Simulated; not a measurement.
## Li_V in LiMgVO4 (Cmcm), charge −2

Aim: the structure, spin and electronic states of Li_V in LiMgVO4 (Cmcm) with charge −2. The model is a cell of 56 host atoms with 1 V taken out and 1 Li put in.

Main program and level: unnamed code; plane-wave PAW DFT, PBEsol and r2SCAN; relaxation and single points of a defect supercell at fixed charge in a uniform background.

### Step 1. Set-up

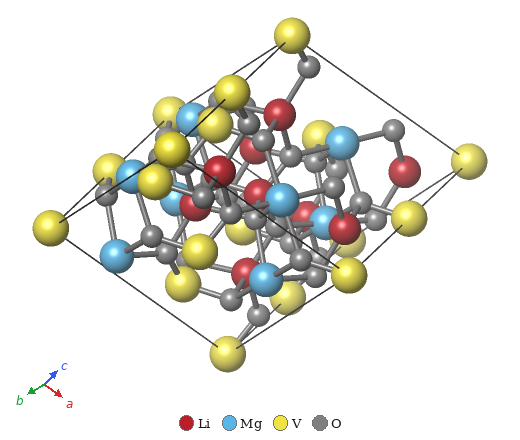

Start, viewed from a free direction; lithium red, magnesium blue, vanadium yellow, oxygen grey. Bonds to atoms that aren't drawn are left out. Some periodic images of atoms are drawn too.

The cell holds 56 atoms: 9 Li, 8 Mg, 7 V and 32 O. Its edges and angles: a = 10.594 Å, b = 8.385 Å, c = 10.248 Å, α = 68.5°, β = 47.4°, γ = 64.1°. It derives from LiMgVO4 (space group Cmcm). Nearest the centre at fractional (0.698, 0.552, 0.448): Li23 at 0.00 Å, O39 at 1.68 Å, O44 at 1.68 Å, O52 at 1.75 Å, O31 at 1.75 Å, Li7 at 2.64 Å, Li2 at 3.12 Å, Li3 at 3.12 Å. The cell carries charge −2.

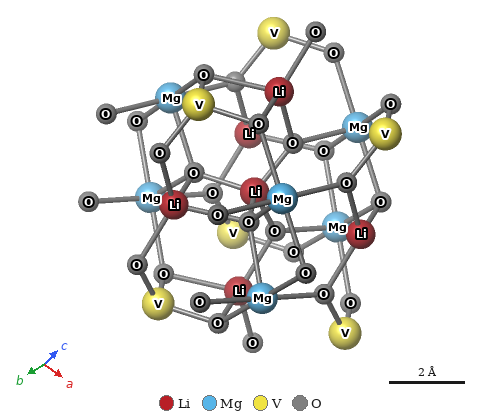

The atoms within 5 Å of the centre.

Known beforehand: the electronic dielectric constant, (3.63, 3.69, 3.60), and the static one, (12.15, 8.58, 7.38), from a response run on this crystal (DFPT, PBEsol) at that run's own cell.

The cell's shortest repeat is 8.4 Å.

Spin is on, and the cell's moment is fixed at 2 μB.

### Step 2. Relaxation, PBEsol

Each atom starts 0.05 Å or so off its site in a random direction: a symmetric start keeps its symmetry, and would miss off-centre moves and Jahn–Teller distortions. Forces are taken at one point at (¼, ¼, ¼). The cell holds 2 electrons more than the neutral one, with a uniform background that keeps it neutral on the whole. The moment is locked at 2 μB to get this spin state; other moments, where tried, are runs of their own.

qm2_M2.relax/input.yaml

```yaml
crystal:
  lattice:
    - [0.0, 8.5717248, 6.22503206]
    - [5.61714234, 0.0, 6.22503206]
    - [5.61714234, 8.5717248, 0.0]
  atoms:
    - { symbol: Li, position: [0.4561773, 0.2938227, 0.2061773] }
    - { symbol: Li, position: [0.4561773, 0.2938227, 0.7061773] }
    - { symbol: Li, position: [0.9561773, 0.7938227, 0.2061773] }
    - { symbol: Li, position: [0.9561773, 0.7938227, 0.7061773] }
    - { symbol: Li, position: [0.0438227, 0.2061773, 0.2938227] }
    - { symbol: Li, position: [0.0438227, 0.2061773, 0.7938227] }
    - { symbol: Li, position: [0.5438227, 0.7061773, 0.2938227] }
    - { symbol: Li, position: [0.5438227, 0.7061773, 0.7938227] }
    - { symbol: Mg, position: [0.0, 0.5, 0.0] }
    - { symbol: Mg, position: [0.0, 0.5, 0.5] }
    - { symbol: Mg, position: [0.5, 0.0, 0.0] }
    - { symbol: Mg, position: [0.5, 0.0, 0.5] }
    - { symbol: Mg, position: [0.25, 0.75, 0.25] }
    - { symbol: Mg, position: [0.25, 0.75, 0.75] }
    - { symbol: Mg, position: [0.75, 0.25, 0.25] }
    - { symbol: Mg, position: [0.75, 0.25, 0.75] }
    - { symbol: V, position: [0.30234376, 0.44765624, 0.05234376] }
    - { symbol: V, position: [0.30234376, 0.44765624, 0.55234376] }
    - { symbol: V, position: [0.80234376, 0.94765624, 0.05234376] }
    - { symbol: V, position: [0.80234376, 0.94765624, 0.55234376] }
    - { symbol: V, position: [0.19765624, 0.05234376, 0.44765624] }
    - { symbol: V, position: [0.19765624, 0.05234376, 0.94765624] }
    - { symbol: V, position: [0.69765624, 0.55234376, 0.44765624] }
    - { symbol: V, position: [0.69765624, 0.55234376, 0.94765624] }
    - { symbol: O, position: [0.35567399, 0.61446977, 0.38553023] }
    - { symbol: O, position: [0.35567399, 0.61446977, 0.88553023] }
    - { symbol: O, position: [0.85567399, 0.11446977, 0.38553023] }
    - { symbol: O, position: [0.85567399, 0.11446977, 0.88553023] }
    - { symbol: O, position: [0.25754378, 0.99245622, 0.26235582] }
    - { symbol: O, position: [0.25754378, 0.99245622, 0.76235582] }
    - { symbol: O, position: [0.75754378, 0.49245622, 0.26235582] }
    - { symbol: O, position: [0.75754378, 0.49245622, 0.76235582] }
    - { symbol: O, position: [0.24245622, 0.50754378, 0.23764418] }
    - { symbol: O, position: [0.24245622, 0.50754378, 0.73764418] }
    - { symbol: O, position: [0.74245622, 0.00754378, 0.23764418] }
    - { symbol: O, position: [0.74245622, 0.00754378, 0.73764418] }
    - { symbol: O, position: [0.36446977, 0.10567399, 0.39432601] }
    - { symbol: O, position: [0.36446977, 0.10567399, 0.89432601] }
    - { symbol: O, position: [0.86446977, 0.60567399, 0.39432601] }
    - { symbol: O, position: [0.86446977, 0.60567399, 0.89432601] }
    - { symbol: O, position: [0.14432601, 0.88553023, 0.11446977] }
    - { symbol: O, position: [0.14432601, 0.88553023, 0.61446977] }
    - { symbol: O, position: [0.64432601, 0.38553023, 0.11446977] }
    - { symbol: O, position: [0.64432601, 0.38553023, 0.61446977] }
    - { symbol: O, position: [0.48764418, 0.26235582, 0.49245622] }
    - { symbol: O, position: [0.48764418, 0.26235582, 0.99245622] }
    - { symbol: O, position: [0.98764418, 0.76235582, 0.49245622] }
    - { symbol: O, position: [0.98764418, 0.76235582, 0.99245622] }
    - { symbol: O, position: [0.01235582, 0.23764418, 0.00754378] }
    - { symbol: O, position: [0.01235582, 0.23764418, 0.50754378] }
    - { symbol: O, position: [0.51235582, 0.73764418, 0.00754378] }
    - { symbol: O, position: [0.51235582, 0.73764418, 0.50754378] }
    - { symbol: O, position: [0.13553023, 0.39432601, 0.10567399] }
    - { symbol: O, position: [0.13553023, 0.39432601, 0.60567399] }
    - { symbol: O, position: [0.63553023, 0.89432601, 0.10567399] }
    - { symbol: O, position: [0.63553023, 0.89432601, 0.60567399] }
  supercell: [1, 1, 1]
  defects: [{ substitution: { at: 22, symbol: Li } }]
total_charge: -2
basis:
  ecutwfc: 420
  xc_grid: 2
hamiltonian:
  xc: pbesol
kpoints:
  mp_grid: { grid: [1, 1, 1], shift: [0.25, 0.25, 0.25] }
magnetization:
  spin_polarized: true
  initial_magnetization: 2
  spin_locking: { lock_magnetization: hard }
scf:
  occupations: { method: fixed }
  max_iter: 60
output:
  forces: true
  charged_corrections: { epsilon: [3.63, 3.69, 3.6], static_epsilon: [12.15, 8.58, 7.38] }
relax:
  f_tol: 0.02
  max_steps: 80
  random_displacement: { amplitude: 0.05, seed: 8050 }
checkpoint:
  write: "../qm2_M2.relax.run"
  compress: false
  write_wavefunctions: true
  write_every: 100000
```

Command:

```bash
$ dft run input.yaml --threads 4 --pin off --max-ram 7536MiB --backend cpu --events-out ev --progress --plain --runs-dir out
```

Numbers of over 12 decimals in the logs are rounded to 6 here.

The log of the run:

```text
[... repeated set-up lines and file paths are left out, and long positions are rounded to six places ...]
Engine: dft, aarch64-unknown-linux-gnu
Pseudopotentials: kind: paw
Pseudopotential: Li, paw, valence charge 3, recommended cutoff 420 eV (normal), Li.paw
Pseudopotential: Mg, paw, valence charge 10, recommended cutoff 420 eV (normal), Mg.paw
Pseudopotential: V, paw, valence charge 13, recommended cutoff 420 eV (normal), V.paw
Pseudopotential: O, paw, valence charge 6, recommended cutoff 420 eV (normal), O.paw
Functional definition: PBEsol
  exchange = pbesol_x
  correlation = pbesol_c
Crystal: 56 atoms, lattice volume = 599.453 Å³
Basis set: ecut = 420 eV, 11639 PW (Γ), exchange–correlation on 144×120×144 points (8 copies of the dense FFT grid, shifted against one another)
Bands: 253, of which v1, the nominal top of the filled ones, is band 196 counted from 1 (195 counted from 0)
Symmetry: 1 space group operations
k-points: 1
Non-local potential: Li, projectors of the file, l = 0: 3, l = 1: 2, l = 2: 1
Non-local potential: Mg, projectors of the file, l = 0: 3, l = 1: 2, l = 2: 1
Non-local potential: V, projectors of the file, l = 0: 3, l = 1: 2, l = 2: 3, l = 3: 1
Non-local potential: O, projectors of the file, l = 0: 2, l = 1: 2, l = 2: 1
PAW form: soft (Blöchl's): semilocal exchange-correlation on the pseudo side does not see the compensation charge
PAW frozen core: Mg, regenerated for the run's functional, and the local potential with it (the file was generated under x = pbe(κ = 0.804, μ = 0.219515), c = pbe(β = 0.066725))
PAW frozen core: V, regenerated for the run's functional, and the local potential with it (the file was generated under x = pbe(κ = 0.804, μ = 0.219515), c = pbe(β = 0.066725))
PAW frozen core: O, regenerated for the run's functional, and the local potential with it (the file was generated under x = pbe(κ = 0.804, μ = 0.219515), c = pbe(β = 0.066725))
PAW one-centre angular grid: Li, 110 points (default); XC on 64 Gauss nodes
PAW one-centre angular grid: Mg, 110 points (default); XC on 64 Gauss nodes
PAW one-centre angular grid: V, 590 points (default); XC on 64 Gauss nodes
PAW one-centre angular grid: O, 110 points (default); XC on 64 Gauss nodes
Initial density: superposition of atomic densities (chi_scale 0.1, normalization cell, long waves kept (reshape's long-wave potential 0.28 eV rms))
Starting moments: Σ|m| = 2 μB on 56 of 56 sites
Initial wavefunctions: pseudopotential atomic-orbital guess
Functional: x = pbesol(κ = 0.804, μ = 0.123457), c = pbesol(β = 0.046)
SCF iter   1: F=—  HF=-55308.849325 eV  |F-HF|=—  |Δ(HF+E_count)|=         —  Δρ=4.69e-2 (↑3.65e-2 ↓4.69e-2)  dr2=3.69e1  dr2_m=1.56e0  M=2.000 μB ∫|m|=2.091 μB  β_m=0.30  ethr=3.10e-3  ⟨swp⟩=4.0  Hψ=1572  notcnv=0  defer=92
preconditioner: auto → Resta (q_TF=auto, 2.542 Å⁻¹)  ε∞=5.4  [insulator: Δε(μ)=0.450 eV  Ē_g=11.579 eV  n_scr=174 (ndim 8)  ℏωp=24.2 eV  f_vac=0.000  ε∞_Penn≈5.4]
spin=Collinear: Resta preconditioning applied to the charge; magnetization (m = ρ↑ − ρ↓) channel mixes plain (no charge-response kernel on spin).
SCF iter   2: F=—  HF=-55304.963705 eV  |F-HF|=—  |Δ(HF+E_count)|=    3.89e0  Δρ=2.82e-2 (↑2.39e-2 ↓2.82e-2)  dr2=1.15e1  dr2_m=6.13e-1  M=2.000 μB ∫|m|=2.102 μB  β_m=0.36  ethr=3.10e-3  ⟨swp⟩=3.0  Hψ=911  notcnv=0  defer=101
SCF iter   3: F=—  HF=-55303.867618 eV  |F-HF|=—  |Δ(HF+E_count)|=    1.10e0  Δρ=2.04e-2 (↑1.57e-2 ↓2.04e-2)  dr2=5.85e0  dr2_m=3.95e-1  M=2.000 μB ∫|m|=2.115 μB  β_m=0.44  ethr=2.93e-3  ⟨swp⟩=2.0  Hψ=606  notcnv=0  defer=105
SCF iter   4: F=—  HF=-55303.231129 eV  |F-HF|=—  |Δ(HF+E_count)|=   6.36e-1  Δρ=6.28e-3 (↑5.25e-3 ↓6.28e-3)  dr2=8.05e-1  dr2_m=2.21e-2  M=2.000 μB ∫|m|=2.182 μB  β_m=0.54  ethr=1.49e-3  ⟨swp⟩=2.5  Hψ=856  notcnv=0  defer=107
SCF iter   5: F=—  HF=-55303.232209 eV  |F-HF|=—  |Δ(HF+E_count)|=   1.08e-3  Δρ=5.31e-3 (↑3.39e-3 ↓5.31e-3)  dr2=5.63e-1  dr2_m=1.54e-2  M=2.000 μB ∫|m|=2.207 μB  β_m=0.49  ethr=2.05e-4  ⟨swp⟩=2.5  Hψ=674  notcnv=0  defer=107
SCF iter   6: F=—  HF=-55303.193712 eV  |F-HF|=—  |Δ(HF+E_count)|=   3.85e-2  Δρ=1.91e-3 (↑1.14e-3 ↓1.91e-3)  dr2=4.18e-2  dr2_m=2.87e-3  M=2.000 μB ∫|m|=2.236 μB  β_m=0.54  ethr=1.44e-4  ⟨swp⟩=2.0  Hψ=575  notcnv=0  defer=110
SCF iter   7: F=—  HF=-55303.200625 eV  |F-HF|=—  |Δ(HF+E_count)|=   6.91e-3  Δρ=8.81e-4 (↑7.80e-4 ↓8.81e-4)  dr2=1.78e-2  dr2_m=2.02e-4  M=2.000 μB ∫|m|=2.235 μB  β_m=0.55  ethr=1.07e-5  ⟨swp⟩=2.0  Hψ=665  notcnv=0  defer=110
SCF iter   8: F=—  HF=-55303.203139 eV  |F-HF|=—  |Δ(HF+E_count)|=   2.51e-3  Δρ=8.71e-4 (↑4.61e-4 ↓8.71e-4)  dr2=1.08e-2  dr2_m=7.00e-4  M=2.000 μB ∫|m|=2.243 μB  β_m=0.48  ethr=4.55e-6  ⟨swp⟩=2.0  Hψ=604  notcnv=0  defer=110
SCF iter   9: F=—  HF=-55303.202770 eV  |F-HF|=—  |Δ(HF+E_count)|=   3.69e-4  Δρ=3.56e-4 (↑2.08e-4 ↓3.56e-4)  dr2=1.89e-3  dr2_m=1.38e-4  M=2.000 μB ∫|m|=2.242 μB  β_m=0.54  ethr=2.76e-6  ⟨swp⟩=2.0  Hψ=598  notcnv=0  defer=110
SCF iter  10: F=—  HF=-55303.203798 eV  |F-HF|=—  |Δ(HF+E_count)|=   1.03e-3  Δρ=5.50e-4 (↑1.37e-4 ↓5.50e-4)  dr2=3.29e-3  dr2_m=3.13e-4  M=2.000 μB ∫|m|=2.242 μB  β_m=0.40  ethr=4.82e-7  ⟨swp⟩=2.0  Hψ=703  notcnv=0  defer=103
SCF iter  11: F=—  HF=-55303.203643 eV  |F-HF|=—  |Δ(HF+E_count)|=   1.56e-4  Δρ=1.01e-4 (↑6.13e-5 ↓1.01e-4)  dr2=1.59e-4  dr2_m=1.00e-5  M=2.000 μB ∫|m|=2.243 μB  β_m=0.41  ethr=4.82e-7  ⟨swp⟩=2.0  Hψ=598  notcnv=0  defer=103
SCF iter  12: F=—  HF=-55303.203646 eV  |F-HF|=—  |Δ(HF+E_count)|=   3.18e-6  Δρ=4.19e-5 (↑4.01e-5 ↓4.19e-5)  dr2=3.87e-5  dr2_m=8.95e-7  M=2.000 μB ∫|m|=2.243 μB  β_m=0.49  ethr=4.06e-8  ⟨swp⟩=2.0  Hψ=576  notcnv=0  defer=103
SCF iter  13: F=—  HF=-55303.203655 eV  |F-HF|=—  |Δ(HF+E_count)|=   9.38e-6  Δρ=3.21e-5 (↑2.63e-5 ↓3.21e-5)  dr2=2.33e-5  dr2_m=3.48e-7  M=2.000 μB ∫|m|=2.243 μB  β_m=0.46  ethr=9.86e-9  ⟨swp⟩=2.0  Hψ=702  notcnv=0  defer=105
SCF iter  14: F=-55303.203649 eV  HF=-55303.203656 eV  |F-HF|=6.43e-6  |Δ(HF+E_count)|=   4.85e-7  Δρ=1.90e-5 (↑1.70e-5 ↓1.90e-5)  dr2=9.69e-6  dr2_m=1.56e-7  M=2.000 μB ∫|m|=2.243 μB  ethr=2.55e-9  ⟨swp⟩=2.0  Hψ=1290  notcnv=0
SCF 1 converged in 14 iterations: F = -55303.203649 eV  dr2 = 9.69e-6
  greatest PAW one-centre occupation: 1.001 electrons in one spin orbital (limit 2), on the Li atom at site 22 (counted from 0), in its partial waves of l = 0
relax step   1: F+E_penalty+E_count = -55303.20364937 eV  Δ(F+E_penalty+E_count) = +0.000e0 eV  max|allowed force component| = 3.122e0 eV/Å  Δτ_max = 0.0000 Å  (14 SCF iters, dr2 threshold 1.00e-5 eV, accepted)
[... the SCF cycles and remarks between the steps are left out from here to the last step ...]
relax step   2: F+E_penalty+E_count = -55305.11329835 eV  Δ(F+E_penalty+E_count) = -1.910e0 eV  max|allowed force component| = 1.423e0 eV/Å  Δτ_max = 0.1413 Å  (8 SCF iters, dr2 threshold 1.00e-4 eV, accepted)
relax step   3: F+E_penalty+E_count = -55305.83910846 eV  Δ(F+E_penalty+E_count) = -7.258e-1 eV  max|allowed force component| = 6.436e-1 eV/Å  Δτ_max = 0.2000 Å  (9 SCF iters, dr2 threshold 1.00e-4 eV, accepted)
relax step   4: F+E_penalty+E_count = -55306.07801738 eV  Δ(F+E_penalty+E_count) = -2.389e-1 eV  max|allowed force component| = 2.535e-1 eV/Å  Δτ_max = 0.1938 Å  (8 SCF iters, dr2 threshold 8.47e-5 eV, accepted)
relax step   5: F+E_penalty+E_count = -55306.17803599 eV  Δ(F+E_penalty+E_count) = -1.000e-1 eV  max|allowed force component| = 2.583e-1 eV/Å  Δτ_max = 0.1950 Å  (9 SCF iters, dr2 threshold 9.97e-6 eV, accepted)
relax step   6: F+E_penalty+E_count = -55306.29054326 eV  Δ(F+E_penalty+E_count) = -1.125e-1 eV  max|allowed force component| = 2.490e-1 eV/Å  Δτ_max = 0.1952 Å  (9 SCF iters, dr2 threshold 1.03e-5 eV, accepted)
relax step   7: F+E_penalty+E_count = -55306.38296163 eV  Δ(F+E_penalty+E_count) = -9.242e-2 eV  max|allowed force component| = 1.304e-1 eV/Å  Δτ_max = 0.1938 Å  (8 SCF iters, dr2 threshold 5.76e-5 eV, accepted)
relax step   8: F+E_penalty+E_count = -55306.41910788 eV  Δ(F+E_penalty+E_count) = -3.615e-2 eV  max|allowed force component| = 1.541e-1 eV/Å  Δτ_max = 0.2000 Å  (11 SCF iters, dr2 threshold 4.66e-6 eV, accepted)
relax step   9: F+E_penalty+E_count = -55306.42129499 eV  Δ(F+E_penalty+E_count) = -2.187e-3 eV  max|allowed force component| = 1.791e-1 eV/Å  Δτ_max = 0.1807 Å  (11 SCF iters, dr2 threshold 6.51e-6 eV, accepted)
relax step  10: F+E_penalty+E_count = -55306.43494267 eV  Δ(F+E_penalty+E_count) = -1.365e-2 eV  max|allowed force component| = 2.854e-2 eV/Å  Δτ_max = 0.0881 Å  (8 SCF iters, dr2 threshold 3.21e-5 eV, accepted)
relax step  11: F+E_penalty+E_count = -55306.43494569 eV  Δ(F+E_penalty+E_count) = -3.016e-6 eV  max|allowed force component| = 2.734e-2 eV/Å  Δτ_max = 0.0000 Å  (6 SCF iters, accepted)
relax step  12: F+E_penalty+E_count = -55306.43536002 eV  Δ(F+E_penalty+E_count) = -4.143e-4 eV  max|allowed force component| = 4.570e-2 eV/Å  Δτ_max = 0.0104 Å  (9 SCF iters, accepted)
relax step  13: F+E_penalty+E_count = -55306.43572412 eV  Δ(F+E_penalty+E_count) = -3.641e-4 eV  max|allowed force component| = 8.215e-3 eV/Å  Δτ_max = 0.0040 Å  (7 SCF iters, dr2 threshold 1.92e-6 eV, accepted)
iter 1 solved again at ethr=4.97e-11 eV; its pass at ethr=3.10e-3 eV (dr2=1.95e-7 eV) is discarded
SCF iter   1: F=—  HF=-55306.435724 eV  |F-HF|=—  |Δ(HF+E_count)|=         —  Δρ=3.30e-6 (↑2.60e-6 ↓3.30e-6)  dr2=1.95e-7  dr2_m=8.53e-9  M=2.000 μB ∫|m|=2.165 μB  β_m=0.30  ethr=4.97e-11  ⟨swp⟩=1.0  Hψ=1172  notcnv=0  defer=93
SCF iter   2: F=-55306.435724 eV  HF=-55306.435724 eV  |F-HF|=7.14e-9  |Δ(HF+E_count)|=   2.25e-9  Δρ=2.00e-6 (↑1.58e-6 ↓2.00e-6)  dr2=7.16e-8  dr2_m=4.25e-9  M=2.000 μB ∫|m|=2.165 μB  ethr=2.55e-11  ⟨swp⟩=2.0  Hψ=1167  notcnv=0
SCF 14 converged in 2 iterations: F = -55306.435724 eV  dr2 = 7.16e-8
relax step  14: F+E_penalty+E_count = -55306.43572420 eV  Δ(F+E_penalty+E_count) = -7.581e-8 eV  max|allowed force component| = 8.236e-3 eV/Å  Δτ_max = 0.0000 Å  (2 SCF iters, accepted)
NSCF: frozen V_eff on 1 k-points
the band table was solved once a step of the walk had ended and its energy, with any forces and stress, was formed, with the checks that follow a solve (2087 applications of the Hamiltonian). They found nothing against the state; [...]
SCF converged after 2 iterations
Magnetization: 2.0000 μB (197.0000 up, 195.0000 down)
Absolute magnetization: 2.1692 μB (∫|ρ↑−ρ↓|, with the PAW one-centre terms)
Spin contamination: 0.0067 ħ² per cell (⟨S²⟩ above its minimum at these occupations)
Per-site moments (μB) at R_I (Å): [(0.000144474, 0.784327), (-0.0014637, 0.767447), (-0.00150533, 0.767124), [... 53 left out ...]
Free energy (F): -55306.435724 eV
Harris-Foulkes:  -55306.435724 eV  (|F-HF|=7.14e-9)
Internal energy: -55306.435724 eV  (E = F + TS)
E sigma→0 (E₀):  -55306.435724 eV
Fermi energy:    5.676737 (↑ 5.350007, ↓ 5.676737) eV
--- Per-component energies (eV) ---
  E_band       = -5728.816061
  E_kinetic    = 8800.279328
  E_local      = -35450.611302  (includes V_loc(G=0)·N_el)
  E_nonlocal   = 1677.598854
  E_hartree    = 13328.219680
  E_xc         = -3588.064047
  E_vxc        = -4599.994511  (∫ρ·V_xc dr)
  E_paw        = -14888.676152  (= ΣΔE_a)
  E_vpaw       = -2812.610045  (= ΣTr[D̂ρ^β])
  E_aug_tail   = 0.080785  (compensation charges beyond the density's cutoff)
  E_ewald      = -25187.910736
  E_core_change = 2.647865  (= ΣΔE_core)
  E_smearing   = -0.000000  (= −TS)
  E_closure    = -0.000000  (closes the sum)
  E_deformation_potential = -30.663431  (in the stress; not in F)
  Σ components = -55306.435724   (vs F -55306.435724, Δ=0.00e0)
--- Forces (eV/Å), atoms counted from 1 ---
  atom   1  Li     0.00014600     0.00153108    -0.00064399
  atom   2  Li    -0.00081898    -0.00109848     0.00062257
  atom   3  Li     0.00040735    -0.00024426     0.00152354
  [... 1 atom left out ...]
  atom   5  Li     0.00034867    -0.00034139     0.00283894
  [... 1 atom left out ...]
  atom   7  Li    -0.00063762    -0.00080676    -0.00106513
  atom   8  Li    -0.00082362     0.00036006    -0.00207786
  [... 14 atoms left out ...]
  atom  23  Li     0.00068239     0.00063471    -0.00121317
  [... 7 atoms left out ...]
  atom  31  O      0.00390288     0.00050349     0.00145061
  [... 7 atoms left out ...]
  atom  39  O     -0.00127837     0.00159369    -0.00119861
  [... 4 atoms left out ...]
  atom  44  O      0.00087388    -0.00050195     0.00114957
  [... 7 atoms left out ...]
  atom  52  O     -0.00419422     0.00213642     0.00275244
  [... 4 atoms left out ...]
  max |Σ_I F_I| component: 1.14e-4 eV/Å
--- Charged-cell corrections in eV (Makov–Payne, q = -2.000 e, ε = [12.150, 8.580, 7.380]) ---
  F (periodic)     = -55306.435724  (uncorrected; the corrections below are reported, never added to it)
  E_corr1          = +1.066977  (monopole, q²α_M/2ε̄L, of the cell on which ε is isotropic)
  F Makov-Payne    = -55305.368747  (F + E_corr1; no measured alignment; for a localised charge, not one spread in a band: unchecked)
  no potential alignment in this run, which stands beside a crystal: run the host's input off dft write-host-input, and read the two finished runs by dft place-levels (neither reads a slab, a wire or a sheet, whose cell leaves a vacuum)
--- Band table (eV) ---
  k-point 0 ↑: bands = ["-67.2363", "-67.2333", "-67.0852", "-67.0842", [... 245 left out ...] "15.5406", "15.5810", "15.7956", "15.8944"]
  k-point 0 ↓: bands = ["-67.2363", "-67.2333", "-67.0868", "-67.0857", [... 245 left out ...] "15.5588", "15.6062", "15.8238", "15.9085"]
--- Relaxed structure (14 steps of the walk, 14 accepted, 0 SCFs on fresh bases) ---
  F+E_penalty+E_count = -55306.43572420 eV   max|allowed force component| = 8.236e-3 eV/Å
  atoms:
    - { symbol: Li, position: [0.457164, 0.292925, 0.207168] }
    - { symbol: Li, position: [0.459371, 0.295502, 0.703718] }
    - { symbol: Li, position: [0.954404, 0.791910, 0.208565] }
    [... 1 atom left out ...]
    - { symbol: Li, position: [-0.069672, 0.319942, 0.347609] }
    [... 1 atom left out ...]
    - { symbol: Li, position: [0.559263, 0.690550, 0.309734] }
    - { symbol: Li, position: [0.597270, 0.652313, 0.681037] }
    [... 14 atoms left out ...]
    - { symbol: Li, position: [0.690251, 0.560485, 0.439829] }
    [... 7 atoms left out ...]
    - { symbol: O, position: [0.768536, 0.481669, 0.248873] }
    [... 7 atoms left out ...]
    - { symbol: O, position: [0.875637, 0.608595, 0.391468] }
    [... 4 atoms left out ...]
    - { symbol: O, position: [0.641659, 0.375528, 0.625441] }
    [... 7 atoms left out ...]
    - { symbol: O, position: [0.498574, 0.751502, 0.518739] }
    [... 4 atoms left out ...]
```

Wall time 3.3 min (4 threads of Arm Neoverse V2, shared host); peak memory 2 GiB; 13 min of CPU time.

[end of part 1 of 2]

[Logs are printed without paths, hosts, clocks, repeated set-up lines and the standing remarks that a program may print on its own settings, such as how far it seeks lower states.]

[Hosts, paths, dates, database ids (printed as entryN), source tags and the programs' standing remarks are cut or masked in the printed files.]

[A defect's name tells the site on which it was built; relaxed atoms can leave that site.]

[For some hosts the program warned that the k-mesh of the response run may be too coarse for force constants and the static dielectric constant; such warnings are not shown here.]
